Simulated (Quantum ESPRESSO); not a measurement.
**Grüneisen parameters and expansion of ScF3 (Pm-3m)**

Which modes of ScF3 drive its thermal expansion?

Measurements to reproduce:
- volume expansion coefficient -24 1e-6/K near room temperature (given in “Descriptors for thermal expansion in solids”, 2017, arXiv:1701.03966)

Program: Quantum ESPRESSO 7.5. Level of theory: DFT LDA, scalar-relativistic, plane waves, PseudoDojo norm-conserving pseudopotentials. Results are calculated unless marked as measured.

### 1. Set-up

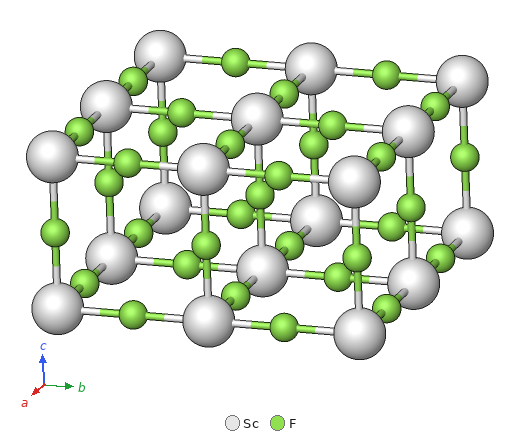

The cell as given, slightly off an axis (scandium white, fluorine green). 2×2×1 cells are drawn. Some periodic images of atoms are drawn too.

### 2. A first coarse run

Before spending time, one coarse run tells the gap and the pressure of the starting cell.

Input file probe.in:

```
&control
   calculation = 'scf'
   prefix = 'x'
   outdir = './tmp'
   pseudo_dir = './pseudo'
   tprnfor = .true.
   tstress = .true.
   verbosity = 'high'
/
&system
   ibrav = 0
   nat = 4
   ntyp = 2
   ecutwfc = 84.0
   occupations = 'smearing'
   smearing = 'gaussian'
   degauss = 0.01
/
&electrons
   conv_thr = 1.0d-07
   mixing_beta = 0.7
   electron_maxstep = 100
/
ATOMIC_SPECIES
 Sc     44.9559  Sc.upf
 F      18.9984  F.upf
CELL_PARAMETERS angstrom
     4.012450000    0.000000000    0.000000000
     0.000000000    4.012450000    0.000000000
     0.000000000    0.000000000    4.012450000
ATOMIC_POSITIONS crystal
 Sc     0.000000000   0.000000000   0.000000000
 F      0.500000000   0.000000000   0.000000000
 F      0.000000000   0.500000000   0.000000000
 F      0.000000000   0.000000000   0.500000000
K_POINTS automatic
 4 4 4 0 0 0
```

The run is started by

```
> OMP_NUM_THREADS=1 mpirun -n 8 pw.x -nk 8 -in probe.in > probe.out
```

What it wrote:

```text
Program PWSCF v.7.5

     This program is part of the open-source Quantum ESPRESSO suite
     for quantum simulation of materials; please cite
         "P. Giannozzi et al., J. Phys.:Condens. Matter 21 395502 (2009);
         "P. Giannozzi et al., J. Phys.:Condens. Matter 29 465901 (2017);
         "P. Giannozzi et al., J. Chem. Phys. 152 154105 (2020);
     in publications or presentations arising from this work. More details at

     Message from routine setup:
     using ibrav=0 with symmetry is DISCOURAGED, use correct ibrav instead

     G-vector sticks info
     --------------------
     sticks:   dense  smooth     PW     G-vecs:    dense   smooth      PW
     Sum        1541    1541    437                45385    45385    7123

     Using Slab Decomposition

     bravais-lattice index     =            0
     lattice parameter (alat)  =       7.5824  a.u.
     unit-cell volume          =     435.9388 (a.u.)^3
     number of atoms/cell      =            4
     number of atomic types    =            2
     number of electrons       =        32.00
     number of Kohn-Sham states=           20
     kinetic-energy cutoff     =      84.0000  Ry
     charge density cutoff     =     336.0000  Ry
     scf convergence threshold =      1.0E-07
     mixing beta               =       0.7000
     number of iterations used =            8  plain     mixing
     Exchange-correlation= SLA  PW   NOGX NOGC
                           (   1   4   0   0   0   0   0)

     celldm(1)=   7.582432  celldm(2)=   0.000000  celldm(3)=   0.000000
     celldm(4)=   0.000000  celldm(5)=   0.000000  celldm(6)=   0.000000

     crystal axes: (cart. coord. in units of alat)
               a(1) = (   1.000000   0.000000   0.000000 )
               a(2) = (   0.000000   1.000000   0.000000 )
               a(3) = (   0.000000   0.000000   1.000000 )

     reciprocal axes: (cart. coord. in units 2 pi/alat)
               b(1) = (  1.000000  0.000000  0.000000 )
               b(2) = (  0.000000  1.000000  0.000000 )
               b(3) = (  0.000000  0.000000  1.000000 )

     PseudoPot. # 1 for Sc read from file:
     ./pseudo/Sc.upf
     Pseudo is Norm-conserving + core correction, Zval = 11.0
     Using radial grid of 1622 points,  6 beta functions with:
                l(1) =   0
                l(2) =   0
                l(3) =   1
                l(4) =   1
                l(5) =   2
                l(6) =   2

     PseudoPot. # 2 for F  read from file:
     ./pseudo/F.upf
     Pseudo is Norm-conserving + core correction, Zval =  7.0
     Using radial grid of  824 points,  5 beta functions with:
                l(1) =   0
                l(2) =   0
                l(3) =   1
                l(4) =   1
                l(5) =   2

     atomic species   valence    mass     pseudopotential
     Sc               11.00    44.95590     Sc( 1.00)
     F                 7.00    18.99840     F ( 1.00)

     48 Sym. Ops., with inversion, found

                                    s                        frac. trans.

      isym =  1     identity

 cryst.   s( 1) = (     1          0          0      )
                  (     0          1          0      )
                  (     0          0          1      )

 cart.    s( 1) = (  1.0000000  0.0000000  0.0000000 )
                  (  0.0000000  1.0000000  0.0000000 )
                  (  0.0000000  0.0000000  1.0000000 )

      isym =  2     180 deg rotation - cart. axis [0,0,1]

 cryst.   s( 2) = (    -1          0          0      )
                  (     0         -1          0      )
                  (     0          0          1      )

 cart.    s( 2) = ( -1.0000000  0.0000000  0.0000000 )
                  (  0.0000000 -1.0000000  0.0000000 )
                  (  0.0000000  0.0000000  1.0000000 )

      isym =  3     180 deg rotation - cart. axis [0,1,0]

 cryst.   s( 3) = (    -1          0          0      )
                  (     0          1          0      )
                  (     0          0         -1      )

 cart.    s( 3) = ( -1.0000000  0.0000000  0.0000000 )
                  (  0.0000000  1.0000000  0.0000000 )
                  (  0.0000000  0.0000000 -1.0000000 )

      isym =  4     180 deg rotation - cart. axis [1,0,0]

 cryst.   s( 4) = (     1          0          0      )
                  (     0         -1          0      )
                  (     0          0         -1      )

 cart.    s( 4) = (  1.0000000  0.0000000  0.0000000 )
                  (  0.0000000 -1.0000000  0.0000000 )
                  (  0.0000000  0.0000000 -1.0000000 )

      isym =  5     180 deg rotation - cart. axis [1,1,0]

 cryst.   s( 5) = (     0          1          0      )
[...]
cart.    s( 5) = (  0.0000000  1.0000000  0.0000000 )
[...]
isym =  6     180 deg rotation - cart. axis [1,-1,0]

 cryst.   s( 6) = (     0         -1          0      )
[...]
cart.    s( 6) = (  0.0000000 -1.0000000  0.0000000 )
[...]
isym =  7      90 deg rotation - cart. axis [0,0,-1]

 cryst.   s( 7) = (     0         -1          0      )
[...]
cart.    s( 7) = (  0.0000000  1.0000000  0.0000000 )
[...]
isym =  8      90 deg rotation - cart. axis [0,0,1]

 cryst.   s( 8) = (     0          1          0      )
[...]
cart.    s( 8) = (  0.0000000 -1.0000000  0.0000000 )
[...]
isym =  9     180 deg rotation - cart. axis [1,0,1]

 cryst.   s( 9) = (     0          0          1      )
[...]
cart.    s( 9) = (  0.0000000  0.0000000  1.0000000 )
[...]
isym = 10     180 deg rotation - cart. axis [-1,0,1]

 cryst.   s(10) = (     0          0         -1      )
[...]
cart.    s(10) = (  0.0000000  0.0000000 -1.0000000 )
[...]
isym = 11      90 deg rotation - cart. axis [0,1,0]

 cryst.   s(11) = (     0          0         -1      )
[...]
cart.    s(11) = (  0.0000000  0.0000000  1.0000000 )
[...]
isym = 12      90 deg rotation - cart. axis [0,-1,0]

 cryst.   s(12) = (     0          0          1      )
[...]
cart.    s(12) = (  0.0000000  0.0000000 -1.0000000 )
[...]
isym = 13     180 deg rotation - cart. axis [0,1,1]

 cryst.   s(13) = (    -1          0          0      )
[...]
cart.    s(13) = ( -1.0000000  0.0000000  0.0000000 )
[...]
occupation numbers
     1.0000   1.0000   1.0000   1.0000   1.0000   1.0000   1.0000   1.0000
     1.0000   1.0000   1.0000   1.0000   1.0000   1.0000   1.0000   1.0000
     0.0000   0.0000   0.0000   0.0000

          k = 0.0000 0.2500 0.2500 (  5670 PWs)   bands (ev):

   -45.9553 -25.1560 -25.1531 -24.9250 -20.0368 -19.5940 -19.5206  -2.9851
    -2.9409  -2.2252  -2.2206  -1.4870  -1.4572  -1.4202  -1.3848  -0.9649
     6.0940   6.1190   6.4720   7.7587

     occupation numbers
     1.0000   1.0000   1.0000   1.0000   1.0000   1.0000   1.0000   1.0000
     1.0000   1.0000   1.0000   1.0000   1.0000   1.0000   1.0000   1.0000
     0.0000   0.0000   0.0000   0.0000

          k = 0.0000 0.2500-0.5000 (  5676 PWs)   bands (ev):

[...]
6.1257   6.5630   6.8765   7.8863

     occupation numbers
[...]
0.0000   0.0000   0.0000   0.0000

          k = 0.0000-0.5000-0.5000 (  5656 PWs)   bands (ev):

[...]
6.5821   6.5821   7.2275   8.0787

     occupation numbers
[...]
0.0000   0.0000   0.0000   0.0000

          k = 0.2500 0.2500 0.2500 (  5674 PWs)   bands (ev):

[...]
6.4585   6.5058   6.5058   8.7945

     occupation numbers
[...]
0.0000   0.0000   0.0000   0.0000

          k = 0.2500 0.2500-0.5000 (  5660 PWs)   bands (ev):

[...]
6.5084   6.8790   6.9113   8.8053

     occupation numbers
[...]
0.0000   0.0000   0.0000   0.0000

          k = 0.2500-0.5000-0.5000 (  5684 PWs)   bands (ev):

   -45.9478 -25.3490 -25.3490 -25.1467 -19.5590 -19.1218 -19.1218  -3.7364
    -3.6609  -2.9240  -2.8635  -2.5295  -2.5295  -0.8755  -0.8755  -0.6082
     6.9146   6.9146   7.2503   9.1802

     occupation numbers
     1.0000   1.0000   1.0000   1.0000   1.0000   1.0000   1.0000   1.0000
     1.0000   1.0000   1.0000   1.0000   1.0000   1.0000   1.0000   1.0000
     0.0000   0.0000   0.0000   0.0000

          k =-0.5000-0.5000-0.5000 (  5616 PWs)   bands (ev):

   -45.9453 -25.3462 -25.3462 -25.3462 -19.1191 -19.1191 -19.1191  -3.7636
    -3.6572  -3.6572  -2.8963  -2.8963  -2.8963  -0.6057  -0.6057  -0.6057
     7.2756   7.2756   7.2756  10.2010

     occupation numbers
     1.0000   1.0000   1.0000   1.0000   1.0000   1.0000   1.0000   1.0000
     1.0000   1.0000   1.0000   1.0000   1.0000   1.0000   1.0000   1.0000
     0.0000   0.0000   0.0000   0.0000

     the Fermi energy is     4.2012 ev

!    total energy              =    -244.84424687 Ry
     estimated scf accuracy    <       0.00000001 Ry
     smearing contrib. (-TS)   =      -0.00000000 Ry
     internal energy E=F+TS    =    -244.84424687 Ry

     The total energy is F=E-TS. E is the sum of the following terms:
     one-electron contribution =    -159.39535970 Ry
     hartree contribution      =      91.72638995 Ry
     xc contribution           =     -48.45960482 Ry
     ewald contribution        =    -128.71567231 Ry

     convergence has been achieved in   7 iterations

     Forces acting on atoms (cartesian axes, Ry/au):

     atom    1 type  1   force =     0.00000000    0.00000000    0.00000000
     atom    2 type  2   force =     0.00000000    0.00000000    0.00000000
     atom    3 type  2   force =     0.00000000    0.00000000    0.00000000
     atom    4 type  2   force =     0.00000000    0.00000000    0.00000000
     The non-local contrib.  to forces
     atom    1 type  1   force =     0.00000000    0.00000000    0.00000000
     atom    2 type  2   force =     0.00000000    0.00000000    0.00000000
     atom    3 type  2   force =     0.00000000    0.00000000    0.00000000
     atom    4 type  2   force =     0.00000000    0.00000000    0.00000000
     The ionic contribution  to forces
     atom    1 type  1   force =    -0.00000000   -0.00000000   -0.00000000
     atom    2 type  2   force =     0.00000000   -0.00000000   -0.00000000
     atom    3 type  2   force =    -0.00000000    0.00000000   -0.00000000
     atom    4 type  2   force =    -0.00000000   -0.00000000    0.00000000
     The local contribution  to forces
     atom    1 type  1   force =    -0.00000000   -0.00000000   -0.00000000
     atom    2 type  2   force =     0.00000000    0.00000000    0.00000000
     atom    3 type  2   force =     0.00000000    0.00000000    0.00000000
     atom    4 type  2   force =     0.00000000    0.00000000    0.00000000
     The core correction contribution to forces
[...]
The Hubbard contrib.    to forces
     atom    1 type  1   force =     0.00000000    0.00000000    0.00000000
     atom    2 type  2   force =     0.00000000    0.00000000    0.00000000
     atom    3 type  2   force =     0.00000000    0.00000000    0.00000000
     atom    4 type  2   force =     0.00000000    0.00000000    0.00000000
     The SCF correction term to forces
     atom    1 type  1   force =     0.00000000    0.00000000    0.00000000
     atom    2 type  2   force =     0.00000000   -0.00000000   -0.00000000
     atom    3 type  2   force =    -0.00000000    0.00000000   -0.00000000
     atom    4 type  2   force =    -0.00000000    0.00000000   -0.00000000

     Total force =     0.000000     Total SCF correction =     0.000000

     Computing stress (Cartesian axis) and pressure

          total   stress  (Ry/bohr**3)                   (kbar)     P=      -31.67
  -0.00021526   0.00000000   0.00000000          -31.67        0.00        0.00
   0.00000000  -0.00021526   0.00000000            0.00      -31.67        0.00
   0.00000000   0.00000000  -0.00021526            0.00        0.00      -31.67

     kinetic stress (kbar)  29615.42      0.00      0.00
                                0.00  29615.42      0.00
                                0.00      0.00  29615.42

     local   stress (kbar) -18285.24     -0.00     -0.00
                               -0.00 -18285.24      0.00
                               -0.00      0.00 -18285.24

     nonloc. stress (kbar)  -2395.43      0.00      0.00
                                0.00  -2395.43      0.00
                                0.00      0.00  -2395.43

     hartree stress (kbar)  10317.52      0.00      0.00
                                0.00  10317.52      0.00
                                0.00      0.00  10317.52

     exc-cor stress (kbar)  -1605.85      0.00      0.00
                                0.00  -1605.85      0.00
                                0.00      0.00  -1605.85

     corecor stress (kbar)  -3199.97     -0.00      0.00
                               -0.00  -3199.97      0.00
                                0.00      0.00  -3199.97

     ewald   stress (kbar) -14478.13     -0.00      0.00
                               -0.00 -14478.13      0.00
                                0.00      0.00 -14478.13

     hubbard stress (kbar)      0.00      0.00      0.00
                                0.00      0.00      0.00
                                0.00      0.00      0.00

     DFT-D   stress (kbar)      0.00      0.00      0.00
[...]
XDM     stress (kbar)      0.00      0.00      0.00
[...]
dft-nl  stress (kbar)      0.00      0.00      0.00
                                0.00      0.00      0.00
                                0.00      0.00      0.00

     TS-vdW  stress (kbar)      0.00      0.00      0.00
                                0.00      0.00      0.00
                                0.00      0.00      0.00

     MDB     stress (kbar)      0.00      0.00      0.00
                                0.00      0.00      0.00
                                0.00      0.00      0.00

     3D-RISM stress (kbar)      0.00      0.00      0.00
                                0.00      0.00      0.00
                                0.00      0.00      0.00

     Writing all to output data dir ./tmp/x.save/ :
     XML data file, charge density, pseudopotentials, collected wavefunctions

   JOB DONE.
```

Run time: 3.7 s. Hardware: 8 MPI ranks of Arm Neoverse V1, shared host.

A gap read on the k-mesh alone can miss the band edges.

This step gave:

```yaml
volume_per_atom: 16.15 Å³
pressure: -3.167 GPa
gap_on_the_k_mesh: 6.235 eV
```

The start is under -3.2 GPa at this level and looks like an insulator or semiconductor on this mesh.

[end of part 1 of 8]

[Logs are printed without paths, hosts, clocks, repeated set-up lines and the standing remarks that a program may print on its own settings, such as how far it seeks lower states.]

[Hosts, paths, dates, database ids (printed as entryN), source tags and the programs' standing remarks are cut or masked in the printed files.]

[A step with changed settings may run another functional than the one named; its input shows which.]

[Pressures of single members of a volume series are the stress at the run's cutoff; with an incomplete basis they can lie off −dE/dV of the same runs, and they are not shown converged.]
